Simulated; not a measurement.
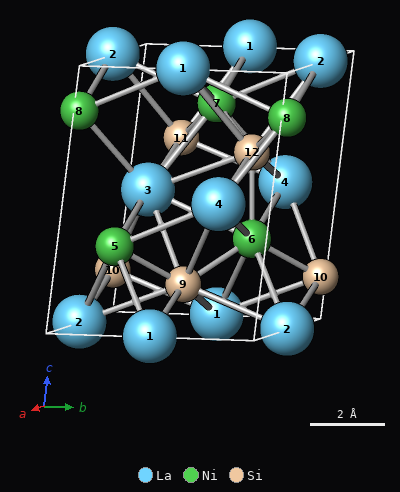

Fig. 1: The structure (ball-and-stick view of the cell of the calculation, seen slightly off an axis; atoms are numbered from 1 in the order of the input). An atom can appear more than once, as a periodic image. Near neighbours in the periodic cell (some may lie outside the picture): La has 6 Ni at 3.08 to 3.22 Å and 6 Si at 3.17 to 3.18 Å; Ni has 6 La at 3.08 to 3.22 Å and 3 Si at 2.37 to 2.38 Å; Si has 6 La at 3.17 to 3.18 Å and 3 Ni at 2.37 to 2.38 Å.

## Single-point calculation, with input and output: LaNiSi

- system: LaNiSi (I4₁md, 12 atoms in the cell)
- method: DFT, PBE, plane waves, PAW, Ueff = 6 eV on Ni d, no spin polarisation

The structure derives from a Materials Project entry. Figures and captions count atoms from 1; the log counts them from 0 in places.

### Input file
```yaml
crystal:
  lattice:
    - [4.1904995603, -4.1904995603, 0.0]
    - [4.1904995603, 4.1904995603, 0.0]
    - [-2.0952497802, 2.0952497802, 7.0120539857]
  atoms:
    - { symbol: La, position: [0.0018906566, 0.5, 0.0037813133] }
    - { symbol: La, position: [0.5018906566, 0.0, 0.0037813133] }
    - { symbol: La, position: [0.5018906566, 0.25, 0.5037813133] }
    - { symbol: La, position: [0.0018906566, 0.75, 0.5037813133] }
    - { symbol: Ni, position: [0.9126910307, 0.25, 0.3253820614] }
    - { symbol: Ni, position: [0.4126910307, 0.75, 0.3253820614] }
    - { symbol: Ni, position: [0.4126910307, 0.5, 0.8253820614] }
    - { symbol: Ni, position: [0.9126910307, 0.0, 0.8253820614] }
    - { symbol: Si, position: [0.5816945027, 0.5, 0.1633890053] }
    - { symbol: Si, position: [0.0816945027, 0.0, 0.1633890053] }
    - { symbol: Si, position: [0.0816945027, 0.25, 0.6633890053] }
    - { symbol: Si, position: [0.5816945027, 0.75, 0.6633890053] }
basis:
  ecutwfc: 420
kpoints:
  mp_grid: { grid: [4, 4, 4] }
hamiltonian:
  xc: pbe
  hubbard: { sites: [{ species: Ni, l: d, u_eff: 6.0 }], double_counting: fll }
scf:
  occupations: { method: gaussian, width: 0.05 }
  mixing: { preconditioner: resta }
output:
  forces: true
  eigenvalues: true
  stress: true
```

Launch command:
```bash
dft run input.yaml --threads 8 --pin off --max-ram 14336MiB --backend cpu --events-out ev --progress --plain --runs-dir out
```

### The program's output
```
La: projections on atomic orbitals take those of the free atom [Kr 4d10] 4f0 5s2 5p6 5d1 6s2, of charge +0.00 (hamiltonian.pseudopotentials.projection_atoms); the dataset's partial waves leave at most 1.9e-5 of an orbital's norm unspanned inside its sphere
Ni: projections on atomic orbitals take those of the free atom [Ne] 3s2 3p6 3d8 4s2, of charge +0.00 (hamiltonian.pseudopotentials.projection_atoms); the dataset's partial waves leave at most 1.6e-6 of an orbital's norm unspanned inside its sphere
Si: projections on atomic orbitals take those of the free atom [Ne] 3s2 3p2, of charge +0.00 (hamiltonian.pseudopotentials.projection_atoms); the dataset's partial waves leave at most 6.1e-8 of an orbital's norm unspanned inside its sphere
Engine: dft, aarch64-unknown-linux-gnu
Pseudopotentials: kind: paw
Pseudopotential: La, paw, valence charge 11, recommended cutoff 420 eV (normal), La.paw
Pseudopotential: Ni, paw, valence charge 18, recommended cutoff 420 eV (normal), Ni.paw
Pseudopotential: Si, paw, valence charge 4, recommended cutoff 420 eV (normal), Si.paw
Functional definition: PBE
  parameter kappa = 0.804
  parameter beta = 0.06672455060314922
  exchange = pbe_x(kappa = kappa, mu = beta*pi^2/3)
  correlation = pbe_c(beta = beta)
Crystal: 12 atoms, lattice volume = 246.267 Å³
Basis set: ecut = 420 eV, 4793 PW (Γ), exchange–correlation on 80×80×108 points (8 copies of the dense FFT grid, shifted against one another)
Bands: 80, of which v1, the nominal top of the filled ones, is band 66 counted from 1 (65 counted from 0)
Symmetry: 8 space group operations
Space group: I41md (ITA 109), of the structure as read, at distance tolerance 6.3e-5 Å
k-points: 21 of 64 (time reversal used)
Non-local potential: La, projectors of the file, l = 0: 3, l = 1: 2, l = 2: 2, l = 3: 3
Non-local potential: Ni, projectors of the file, l = 0: 3, l = 1: 2, l = 2: 3, l = 3: 1
Non-local potential: Si, projectors of the file, l = 0: 2, l = 1: 2, l = 2: 2
PAW form: soft (Blöchl's): semilocal exchange-correlation on the pseudo side does not see the compensation charge
PAW one-centre angular grid: La, 590 points (default); XC on 64 Gauss nodes
PAW one-centre angular grid: Ni, 590 points (default); XC on 64 Gauss nodes
PAW one-centre angular grid: Si, 110 points (default); XC on 64 Gauss nodes
Initial density: superposition of atomic densities (chi_scale 0.1, normalization cell, long waves of neutral atoms under a Hubbard term (reshape's long-wave potential 0.00 eV rms, cloud 3.31 Å wide))
Initial wavefunctions: pseudopotential atomic-orbital guess
Functional: x = pbe(κ = 0.804, μ = 0.2195149727645171), c = pbe(β = 0.06672455060314922)
iter 1 solved again at ethr=1.81e-3 eV; its pass at ethr=3.10e-3 eV (dr2=2.39e0 eV) is discarded
SCF iter   1: F=—  HF=-50898.879458 eV  |F-HF|=—  |Δ(HF+E_count)|=         —  Δρ=2.82e-2  dr2=2.37e0  ethr=1.81e-3  ⟨swp⟩=1.6  Hψ=9030  notcnv=0
preconditioner: resta → none: no Penn estimate of ε∞ (the spectrum reads as a metal's), so the residual is mixed unfiltered; type scf.mixing.eps_inf to filter at a value of your own  [metal: Δε(μ)=0.014 eV  Ē_g=7.882 eV  σ=0.050 eV  W_gap=0.16  ℏωp=22.7 eV]
SCF iter   2: F=—  HF=-50900.390922 eV  |F-HF|=—  |Δ(HF+E_count)|=    1.51e0  Δρ=5.85e-2  dr2=6.69e0  ethr=1.79e-3  ⟨swp⟩=5.1  Hψ=3293  notcnv=0
SCF iter   3: F=—  HF=-50901.055866 eV  |F-HF|=—  |Δ(HF+E_count)|=   6.65e-1  Δρ=7.69e-2  dr2=1.16e1  ethr=1.79e-3  ⟨swp⟩=4.6  Hψ=4056  notcnv=0  defer=170
SCF iter   4: F=—  HF=-50900.035657 eV  |F-HF|=—  |Δ(HF+E_count)|=    1.02e0  Δρ=1.62e-2  dr2=5.31e-1  ethr=1.79e-3  ⟨swp⟩=3.0  Hψ=2794  notcnv=0  defer=170
SCF iter   5: F=—  HF=-50900.170980 eV  |F-HF|=—  |Δ(HF+E_count)|=   1.35e-1  Δρ=6.60e-3  dr2=1.28e-1  ethr=4.03e-4  ⟨swp⟩=3.0  Hψ=2842  notcnv=0  defer=170
SCF iter   6: F=—  HF=-50900.155647 eV  |F-HF|=—  |Δ(HF+E_count)|=   1.53e-2  Δρ=1.98e-3  dr2=1.20e-2  ethr=9.68e-5  ⟨swp⟩=2.6  Hψ=2929  notcnv=0  defer=170
SCF iter   7: F=—  HF=-50900.154143 eV  |F-HF|=—  |Δ(HF+E_count)|=   1.50e-3  Δρ=1.31e-4  dr2=4.87e-5  ethr=9.12e-6  ⟨swp⟩=2.0  Hψ=2498  notcnv=0  defer=170
SCF iter   8: F=—  HF=-50900.154095 eV  |F-HF|=—  |Δ(HF+E_count)|=   4.81e-5  Δρ=5.97e-5  dr2=5.79e-6  ethr=3.69e-8  ⟨swp⟩=2.2  Hψ=3116  notcnv=0  defer=170
SCF iter   9: F=—  HF=-50900.154095 eV  |F-HF|=—  |Δ(HF+E_count)|=   3.39e-7  Δρ=4.11e-5  dr2=3.25e-6  ethr=4.39e-9  ⟨swp⟩=2.1  Hψ=1952  notcnv=0  defer=170
SCF iter  10: F=-50900.154095 eV  HF=-50900.154095 eV  |F-HF|=7.14e-9  |Δ(HF+E_count)|=   2.37e-7  Δρ=2.90e-6  dr2=1.42e-8  ethr=7.58e-11  ⟨swp⟩=15.2  Hψ=10535  notcnv=0
SCF 1 converged in 10 iterations: F = -50900.154095 eV  dr2 = 1.42e-8
  greatest PAW one-centre occupation: 1.002 electrons in one spin orbital (limit 2), on the Ni atom at site 7 (counted from 0), in its partial waves of l = 1
```

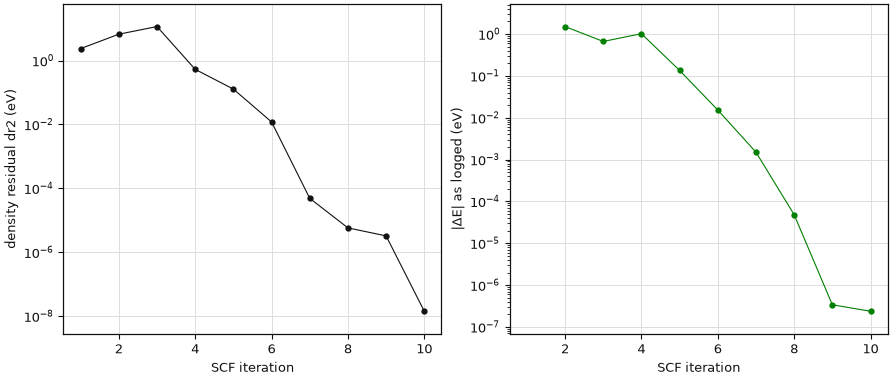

Fig. 2: Convergence of the self-consistent field: density residual dr2 and size of the energy change against the SCF iteration. The residual comes down, with one marked jump up, by a factor of about 3, at step 2.

```
SCF converged after 10 iterations
Free energy (F): -50900.154095 eV
Harris-Foulkes:  -50900.154095 eV  (|F-HF|=7.14e-9)
Internal energy: -50900.142425 eV  (E = F + TS)
E sigma→0 (E₀):  -50900.148260 eV
Entropy (-TS):   -0.011670 eV (-0.972 meV/atom)
Fermi energy:    11.646725 eV
--- Per-component energies (eV) ---
  E_band       = -1576.326581
  E_kinetic    = 2084.189169
  E_local      = -21421.996326  (includes V_loc(G=0)·N_el)
  E_nonlocal   = 3067.605848
  E_hartree    = 9217.169634
  E_xc         = -1118.809815
  E_vxc        = -1216.355719  (∫ρ·V_xc dr)
  E_hubbard    = 10.027227  (on-site DFT+U / exact-exchange correction)
  E_vhub       = -88.846536  (the Hubbard potential's part of the band-sum identity)
  E_paw        = -30273.314717  (= ΣΔE_a)
  E_vpaw       = -2435.279499  (= ΣTr[D̂ρ^β])
  E_aug_tail   = 0.001946  (compensation charges beyond the density's cutoff)
  E_ewald      = -12465.015391
  E_smearing   = -0.011670  (= −TS)
  E_closure    = 0.000000  (closes the sum)
  Σ components = -50900.154095   (vs F -50900.154095, Δ=0.00e0)
--- Forces (eV/Å), atoms counted from 1 ---
  atom   1  La     0.00000000    -0.00000000    -0.05452201
  atom   2  La     0.00000000    -0.00000000    -0.05452201
  atom   3  La     0.00000000    -0.00000000    -0.05452201
  atom   4  La     0.00000000    -0.00000000    -0.05452201
  atom   5  Ni    -0.00000000     0.00000000     0.03977720
  atom   6  Ni    -0.00000000     0.00000000     0.03977720
  atom   7  Ni    -0.00000000     0.00000000     0.03977720
  atom   8  Ni    -0.00000000     0.00000000     0.03977720
  atom   9  Si    -0.00000000     0.00000000     0.01474660
  atom  10  Si    -0.00000000     0.00000000     0.01474660
  atom  11  Si    -0.00000000     0.00000000     0.01474660
  atom  12  Si    -0.00000000     0.00000000     0.01474660
  max |Σ_I F_I| component: 7.17e-6 eV/Å
--- Stress (GPa, compression-positive) ---
        0.709597       0.032541       0.000000
        0.032541       0.709597      -0.000000
        0.000000      -0.000000       0.508006
  P = ⅓ Tr σ = 0.6424 GPa (6.424 kbar)
--- Band table (eV; the first three rows and the last of 21) ---
  k-point 0: bands = ["-89.2568", "-89.2568", "-89.2568", "-89.2568", "-49.7827", "-49.7825", "-49.7825", "-49.7824", "-49.7433", "-49.7433", "-49.7431", "-49.7431", "-49.6038", "-49.6038", "-49.6037", "-49.6037", "-20.5474", "-20.4953", "-20.4857", "-20.4857", "-4.7029", "-4.5304", "-4.5304", "-4.4588", "-4.4588", "-4.2180", "-4.2180", "-4.1831", "-4.1830", "-4.1317", "-4.1316", "-4.0773", "3.1320", "4.4162", "4.4162", "4.7486", "7.6058", "8.2270", "8.2477", "8.2477", "8.5668", "8.5668", "8.6849", "8.6853", "8.9028", "8.9672", "9.0470", "9.0557", "9.0561", "9.1172", "9.1172", "9.1978", "9.1981", "9.1981", "9.5131", "9.5131", "9.6420", "9.6420", "9.7284", "10.5898", "10.5898", "11.0578", "11.0578", "11.3582", "11.3589", "11.9083", "11.9769", "11.9775", "12.2471", "12.2471", "12.3293", "12.3315", "13.7444", "13.7529", "13.8442", "13.8649", "13.8652", "13.9722", "13.9722", "14.0343"]
  k-point 1: bands = ["-89.2568", "-89.2568", "-89.2568", "-89.2568", "-49.7827", "-49.7825", "-49.7825", "-49.7824", "-49.7433", "-49.7433", "-49.7431", "-49.7431", "-49.6038", "-49.6038", "-49.6037", "-49.6037", "-20.5398", "-20.5030", "-20.4857", "-20.4857", "-4.6188", "-4.5311", "-4.5311", "-4.4577", "-4.4577", "-4.2183", "-4.2183", "-4.2039", "-4.2039", "-4.1776", "-4.1103", "-4.1102", "3.3379", "4.4166", "4.4166", "4.4532", "7.8224", "8.1504", "8.1864", "8.1864", "8.6084", "8.6086", "8.6648", "8.6648", "8.9575", "8.9640", "9.0686", "9.1119", "9.1119", "9.1248", "9.1250", "9.1720", "9.1720", "9.1753", "9.5129", "9.5129", "9.6422", "9.6422", "9.8794", "10.6487", "10.6487", "10.9602", "10.9602", "11.4227", "11.4232", "11.5458", "11.9129", "11.9134", "12.0985", "12.1945", "12.2810", "12.2810", "13.6954", "13.8705", "13.8708", "13.8827", "13.9597", "13.9597", "14.0600", "14.0600"]
  k-point 2: bands = ["-89.2568", "-89.2568", "-89.2568", "-89.2568", "-49.7826", "-49.7826", "-49.7825", "-49.7825", "-49.7433", "-49.7433", "-49.7431", "-49.7431", "-49.6038", "-49.6038", "-49.6037", "-49.6037", "-20.5214", "-20.5214", "-20.4857", "-20.4857", "-4.5305", "-4.5305", "-4.4586", "-4.4586", "-4.4062", "-4.4062", "-4.2181", "-4.2181", "-4.2178", "-4.2178", "-4.0958", "-4.0958", "3.8585", "3.8585", "4.4162", "4.4162", "8.0441", "8.0441", "8.2477", "8.2477", "8.5482", "8.5482", "8.5666", "8.5666", "8.9903", "8.9903", "9.1173", "9.1173", "9.1214", "9.1214", "9.1789", "9.1789", "9.1983", "9.1983", "9.5130", "9.5130", "9.6420", "9.6420", "10.5313", "10.5313", "10.5897", "10.5897", "11.0579", "11.0579", "11.4576", "11.4576", "11.8956", "11.8956", "12.0634", "12.0634", "12.2471", "12.2471", "13.8389", "13.8389", "13.9002", "13.9002", "13.9722", "13.9722", "14.0344", "14.0344"]
  k-point 20: bands = ["-89.2568", "-89.2568", "-89.2568", "-89.2568", "-49.7826", "-49.7826", "-49.7825", "-49.7825", "-49.7433", "-49.7433", "-49.7431", "-49.7431", "-49.6038", "-49.6038", "-49.6037", "-49.6037", "-20.5138", "-20.5138", "-20.4908", "-20.4908", "-4.6651", "-4.6651", "-4.5332", "-4.5332", "-4.4104", "-4.4104", "-4.1643", "-4.1643", "-4.1587", "-4.1587", "-4.0776", "-4.0776", "4.4930", "4.4930", "4.7576", "4.7576", "7.6352", "7.6352", "8.2849", "8.2849", "8.4069", "8.4069", "8.6364", "8.6364", "8.8250", "8.8250", "9.0435", "9.0435", "9.0475", "9.0475", "9.1131", "9.1131", "9.1848", "9.1848", "9.2538", "9.2538", "9.6434", "9.6434", "10.0711", "10.0711", "10.5220", "10.5220", "10.7579", "10.7579", "11.6216", "11.6216", "12.2078", "12.2078", "12.2678", "12.2678", "13.3545", "13.3545", "13.4676", "13.4676", "13.6092", "13.6092", "13.9457", "13.9457", "13.9809", "13.9809"]
Occupation matrices written to [file]
```

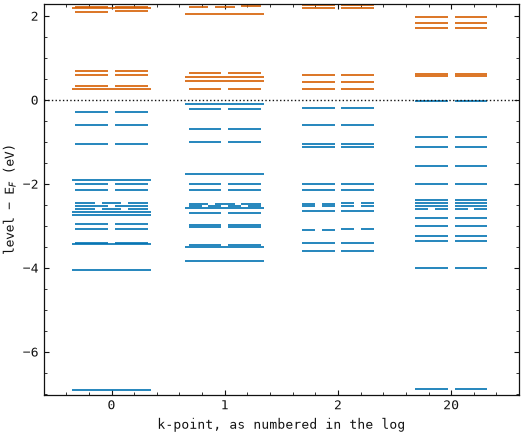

Fig. 3: Kohn–Sham levels near the Fermi level (dotted) at the few k-points that the log prints; levels within 0.02 eV of each other stand side by side. The system is metallic on the full mesh.

### Key numbers

- outcome: converged
- space group (tolerance 0.01 Å): I4₁md (109)
- electrons treated: 132
- free energy: −50900.1541 eV
- Fermi energy: 11.647 eV
- gap on the k-point mesh: none (metallic)
- pressure: 0.64 GPa
- largest force (length of the vector): 0.055 eV/Å
- hardware: 8 threads of Arm Neoverse V2, 24 GiB of memory available, shared host
- wall time: 7.8 s (CPU time 58 s)
- peak memory: 1.6 GiB

### Remarks

Settings chosen away from the usual ones: hamiltonian.hubbard set to {"sites": [{"species": "Ni", "l": "d", "u_eff": 6.0}], "double_counting": "fll"}; scf.mixing.preconditioner set to resta. The run has no spin polarisation, so a magnetic state may lie lower.
